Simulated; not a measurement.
# Mg_Ga (+1) in a 54-atom cell of GaN (F-43m), part 2 of 2

Wanted: the geometry of Mg_Ga at charge +1 in GaN (F-43m), and the states that it brings. We take a cell of 54 host atoms with 1 Ga taken out and 1 Mg put in.

Plane-wave PAW DFT, r2SCAN; relaxation and single points of a defect supercell at fixed charge in a uniform background.

So far: Set-up; Geometry, r2SCAN.

## (2) Geometry, r2SCAN (continued)

Level of this step: plane-wave PAW DFT, r2SCAN; relaxation of all atoms of a defect supercell at fixed charge in a uniform background; PAW set soft_1.

Step by step:

```csv
step,energy less that of the first step (eV),largest force component (eV/Å)
1,0.0000,1.6246
2,-1.0240,0.8757
3,-1.3585,0.0783
4,-1.3600,0.0178
```

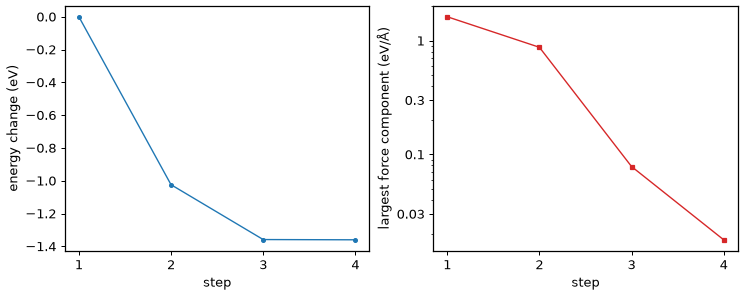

Energy and largest force along the relaxation.

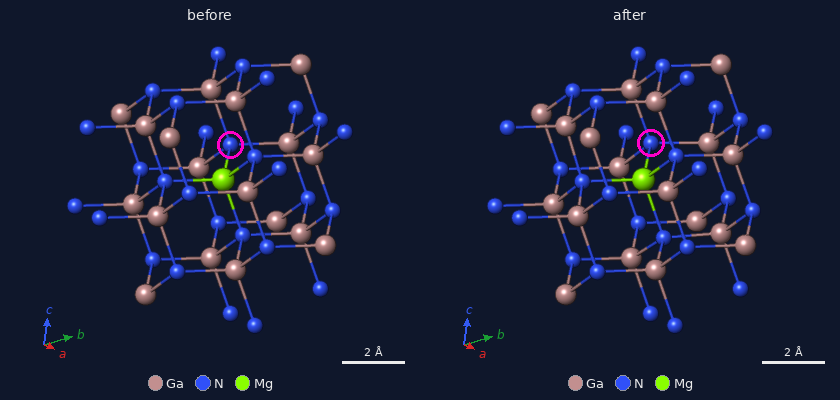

Before and after: the atoms that start within 5 Å of the centre. N18, which moves most, is ringed if it is among them.

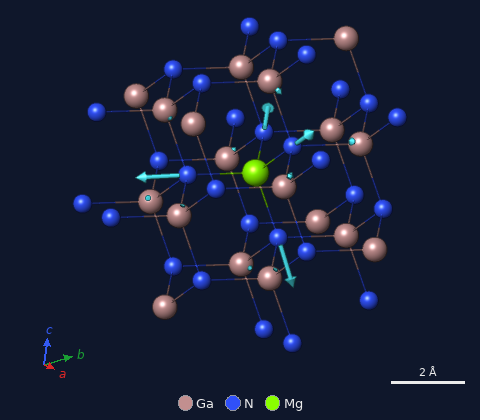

Displacements in the relaxation from the typed sites near the centre, exaggerated, the mean shift taken out; the longest in the cell stands for 0.09 Å.

The atoms that moved most (Å, from the sites as typed, ahead of the random displacement, the mean shift of all atoms taken out):

```
atom      dx      dy      dz  length
 N18   0.050  -0.056  -0.056   0.094
 N34  -0.056  -0.056   0.049   0.093
 N30  -0.055   0.049  -0.055   0.092
 N36   0.039   0.039   0.039   0.068
Ga31  -0.004  -0.004   0.015   0.016
Ga53   0.015  -0.004  -0.004   0.016
Ga23  -0.004   0.015  -0.003   0.016
Ga17   0.008   0.001   0.001   0.009
```

The largest force component ends at 0.0178 eV/Å, within the tolerance of 0.02 eV/Å. The energy fell by 1.36 eV, counted from the randomly displaced start.

Neighbours of Mg35 at the end:

| atom | distance (Å) |
| --- | --- |
| N36 | 2.014 |
| N18 | 2.040 |
| N30 | 2.042 |
| N34 | 2.042 |
| Ga23 | 3.173 |
| Ga31 | 3.173 |
| Ga5 | 3.175 |
| Ga53 | 3.175 |
| Ga13 | 3.176 |
| Ga21 | 3.176 |
| Ga25 | 3.178 |
| Ga51 | 3.178 |
| Ga47 | 3.179 |
| Ga17 | 3.179 |
| Ga33 | 3.181 |
| Ga29 | 3.182 |

## (3) Levels and charges at this geometry

This run also reports how far each state near the gap is spread.

qp1.point/input.yaml

```yaml
crystal:
  checkpoint: "../qp1.relax_smeared.run"
  host: checkpoint
total_charge: 1
basis:
  ecutwfc: 500
  xc_grid: 2
hamiltonian:
  xc: r2scan
  pseudopotentials: { kind: paw, paw: { folder: soft_1 } }
kpoints:
  mp_grid: { grid: [2, 2, 2], shift: [0.5, 0.5, 0.5] }
scf:
  occupations: { method: fermi_dirac, width: 0.01 }
  max_iter: 80
output:
  forces: true
  eigenvalues: true
  charged_corrections:
    epsilon: 6.0
    static_epsilon: 10.56
    defect_position: [0.333333, 0.666667, 0.666667]
  eigenstates: { localisation: true }
  populations: true
  band_densities: [{ bands: [v1, v1] }, { bands: [c1, c1] }]
  write_density: true
  write_potential: true
  volumetric_format: npy
checkpoint:
  read: "../qp1.relax_smeared.run"
  write: "../qp1.point.run"
  compress: false
  write_wavefunctions: false
  write_every: 100000
```

Started as:

```
dft run input.yaml --threads 4 --pin off --max-ram 15073MiB --backend cpu --events-out ev --progress --plain --runs-dir out
```

Numbers of over 12 decimals in the logs are rounded to 6 here.

What it wrote:

```text
[...]
crystal.checkpoint: the structure is that of <dir>, a `relax` run, at its step 4: its result, under r2scan at a charge of 1 e; 54 atoms read, 0 with a starting moment; crystal.structure_sha256 for this input is
[...]
Crystal: 54 atoms, lattice volume = 614.353 Å³
Basis set: ecut = 500 eV, 15593 PW (Γ), exchange–correlation on 144×144×144 points (8 copies of the dense FFT grid, shifted against one another)
Bands: 295, of which v1, the nominal top of the filled ones, is band 241 counted from 1 (240 counted from 0)
Symmetry: 1 space group operations
[...]
k-points: 4 of 8 (time reversal used)
[...]
Stability of the state it starts from, as read at its close in the unpolarized treatment: not read negative (Ritz values of 1 − χ₀K, real part plus size of imaginary part, from 1.1 to 1.2, by its mixing steps under no symmetry)
[...]
SCF iter   1: F=—  HF=-110906.129501 eV  |F-HF|=—  |Δ(HF+E_count)|=         —  Δρ=1.19e-6  dr2=1.06e-8  dr2_τ=8.82e-10  ethr=6.94e-12  ⟨swp⟩=3.0  Hψ=2915  notcnv=0
[...]
SCF iter   2: F=-110906.129501 eV  HF=-110906.129501 eV  |F-HF|=2.30e-9  |Δ(HF+E_count)|=   3.26e-9  Δρ=9.32e-7  dr2=6.82e-9  dr2_τ=6.11e-10  ethr=2.20e-12  ⟨swp⟩=6.0  Hψ=5942  notcnv=0
SCF 1 converged in 2 iterations: F = -110906.129501 eV  dr2 = 6.82e-9
[...]
SCF converged after 2 iterations
Free energy (F): -110906.129501 eV
[...]
Internal energy: -110906.119916 eV  (E = F + TS)
E sigma→0 (E₀):  -110906.124708 eV
Entropy (-TS):   -0.009586 eV (-0.178 meV/atom)
Fermi energy:    9.094096 eV
[...]
--- Forces (eV/Å), atoms counted from 1 ---
  atom   1  Ga    -0.00346613     0.00306628    -0.00099188
  atom   2  N     -0.00257583    -0.00264932     0.00325995
  [... 15 atoms left out ...]
  atom  18  N      0.00011544    -0.00681145    -0.00758904
  [... 2 atoms left out ...]
  atom  21  Ga     0.00474276     0.00258667    -0.00305536
  [... 8 atoms left out ...]
  atom  30  N     -0.00305017     0.00013885    -0.00900612
  [... 2 atoms left out ...]
  atom  33  Ga    -0.00025699     0.00600611     0.00005491
  atom  34  N      0.00348609    -0.00248556    -0.00665821
  atom  35  Mg    -0.00559355     0.01781349     0.01623352
  atom  36  N     -0.00431678    -0.01158667    -0.01160284
  [... 10 atoms left out ...]
  atom  47  Ga     0.00283588     0.00270597     0.00848989
  [... 3 atoms left out ...]
  atom  51  Ga    -0.00422747     0.00911257     0.00228268
  [... 1 atom left out ...]
  atom  53  Ga    -0.00333581     0.00482097     0.00106017
  [... 1 atom left out ...]
  max |Σ_I F_I| component: 9.32e-3 eV/Å
--- Charged-cell corrections in eV (Makov–Payne, q = +1.000 e, ε = 6.000 of the electrons, 10.560 with the ions) ---
[...]
E_corr1          = +0.407697  (monopole, q²α_M/2εL)
  F Makov-Payne    = n/a  (the rows are of the electrons' constant alone; dft place-levels tells what screens the charge)
[...]
--- Band table (eV) ---
[...]
[... further k-points left out ...]
--- Löwdin populations: 54 sites ---
  site symbol       q [e]
     0     Ga     12.1493
     1      N      5.7802
  [... 15 atoms left out ...]
    17      N      5.9290
  [... 2 atoms left out ...]
    20     Ga     12.1709
  [... 8 atoms left out ...]
    29      N      5.9283
  [... 2 atoms left out ...]
    32     Ga     12.1708
    33      N      5.9282
    34     Mg      8.3725
    35      N      5.9631
  [... 10 atoms left out ...]
    46     Ga     12.1707
  [... 3 atoms left out ...]
    50     Ga     12.1707
  [... 1 atom left out ...]
    52     Ga     12.1711
  [... 1 atom left out ...]
  spilling = 0.001753 (of n_electrons = 482.000000)
--- Band densities, each state counted as filled ---
  window                                       electrons  max residual (eV)  cut levels
  bands: [v1, v1]                               2.000000             1.9e-5           1
  bands: [c1, c1]                               2.000000             1.9e-5           1
```

Run time: 57 s. Hardware: 4 threads of Arm Neoverse V1, shared host; peak memory 4.2 GiB.

States next to the filling edge at the first k-point, on the run's own zero (eigenstates.tsv). The participation number counts the atoms that a state is spread over, of 54; bands count from 0.

| spin | band | energy (eV) | occupation | participation | largest share on | share |
| --- | --- | --- | --- | --- | --- | --- |
| both | 234 | 8.523 | 2.00 | 31.3 | N18 | 0.05 |
| both | 235 | 8.627 | 2.00 | 26.7 | N28 | 0.06 |
| both | 236 | 8.627 | 2.00 | 26.7 | N16 | 0.08 |
| both | 237 | 8.730 | 2.00 | 7.2 | N36 | 0.33 |
| both | 238 | 8.842 | 2.00 | 23.0 | N18 | 0.12 |
| both | 239 | 8.842 | 2.00 | 23.0 | N30 | 0.13 |
| both | 240 | 9.249 | 0.00 | 30.4 | N18 | 0.08 |
| both | 241 | 9.250 | 0.00 | 30.4 | N30 | 0.08 |
| both | 242 | 12.213 | 0.00 | 52.8 | N2 | 0.02 |
| both | 243 | 13.960 | 0.00 | 52.8 | Ga37 | 0.03 |
| both | 244 | 14.040 | 0.00 | 50.0 | Ga11 | 0.03 |

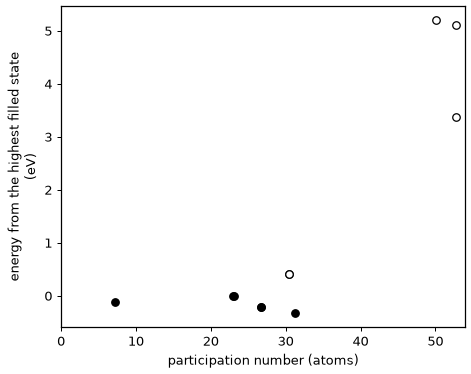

States next to the filling edge at the first k-point: energy against spread. Filled marks are occupied, open marks empty.

Löwdin populations of the atoms near the centre, and their excess over far atoms of the same element, which can also hold differences between inequivalent host sites (the log counts sites from 0):

| atom | distance from the centre (Å) | electrons | excess |
| --- | --- | --- | --- |
| Mg35 | 0.02 | 8.373 | - |
| N36 | 2.01 | 5.963 | 0.187 |
| N34 | 2.03 | 5.928 | 0.152 |
| N30 | 2.04 | 5.928 | 0.152 |
| N18 | 2.05 | 5.929 | 0.152 |
| Ga51 | 3.16 | 12.171 | 0.022 |
| Ga53 | 3.17 | 12.171 | 0.023 |
| Ga47 | 3.17 | 12.171 | 0.023 |

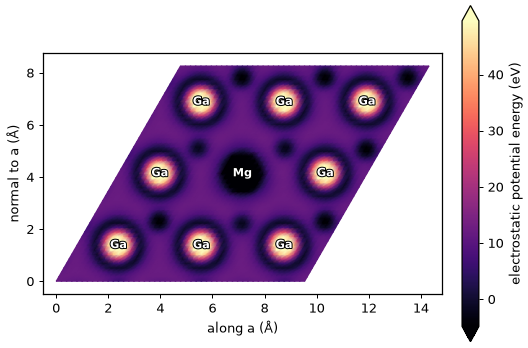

Electrostatic potential energy in the ac plane at fractional y = 0.667, through the centre, with atoms of Ga and Mg within 0.45 Å of it. With pseudopotentials it is smooth inside the atoms' cores, unlike the true potential.

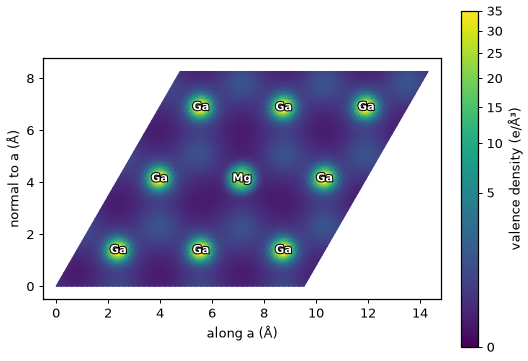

Valence density in the ac plane at fractional y = 0.667, through the centre, with atoms of Ga and Mg within 0.45 Å of it. It is the smooth field of the valence electrons, not physical close to the nuclei. The colour scale is stretched toward low values.

From the caveats of place-levels on the r2SCAN run of this state at a 2×2×2 shifted mesh, each cut to its opening words:

- charge +1: it parts from the run at its places by a charge that spreads by about 2.9 Å along one vector (1.3 Å or more is wide), by its potential at epsilon 6, taken for [...]
- charge +1: a band-filling correction moves a carrier to the host's band edge, which changes its energy by -0.201 eV

## (4) Summary of results

| Item | Value |
| --- | --- |
| charge | +1 |
| total moment | none, the run has no spin polarisation |
| energy gained in the first finished relaxation of this state as set up | 1.36 eV, from the randomly displaced start |
| largest displacement from the ideal sites | 0.09 Å |
| neighbours of Mg35 | N 2.01, N 2.04, N 2.04, N 2.04, Ga 3.17, Ga 3.17, Ga 3.18, Ga 3.18, Ga 3.18, Ga 3.18, Ga 3.18, Ga 3.18, Ga 3.18, Ga 3.18 Å |
| move of Mg35 off its site | 0.00 Å |
| states at the filling edge | filled in part |

At charge +1 the cell relaxes by 1.36 eV from its start (a figure that depends in part on that start) in its first finished relaxation; after the last one (r2SCAN) atoms stand up to 0.09 Å from the ideal sites. place-levels (r2SCAN) holds charge +1 at 0 μB (lowest) and 2 μB (0.07 eV over the lowest), and puts (+1/0) at 0.00 eV (with band filling) above the valence top, with a gap of 2.17 eV. The energy fell by 1.360 eV from the randomly displaced start; against the sites as typed, N18 ends farthest off, by 0.09 Å, once the mean shift is taken out. Against a neutral run at the same places, place-levels reads the difference in charge as wide (2.94 Å where it is widest against the cell, wide from 1.35 Å); the carrier so read can be that of either run. Under r2SCAN at a 2×2×2 shifted mesh, some levels at the filling edge are filled in part, under a smearing of 0.01 eV. Under r2SCAN at a 2×2×2 shifted mesh, the place-levels run that reads this state adds a band-filling term of -0.20 eV, which it does where it finds carriers beyond a band edge of the host. Fixed occupations did not converge here, and a width of 0.01 eV did. What this leaves open: r2SCAN makes the gap too small and tends to spread out bound carriers.

[Logs are printed without paths, hosts, clocks, repeated set-up lines and the standing remarks that a program may print on its own settings, such as how far it seeks lower states.]

[Hosts, paths, dates, database ids (printed as entryN), source tags and the programs' standing remarks are cut or masked in the printed files.]

[A defect's name tells the site on which it was built; relaxed atoms can leave that site.]

[For some hosts the program warned that the k-mesh of the response run may be too coarse for force constants and the static dielectric constant; such warnings are not shown here.]
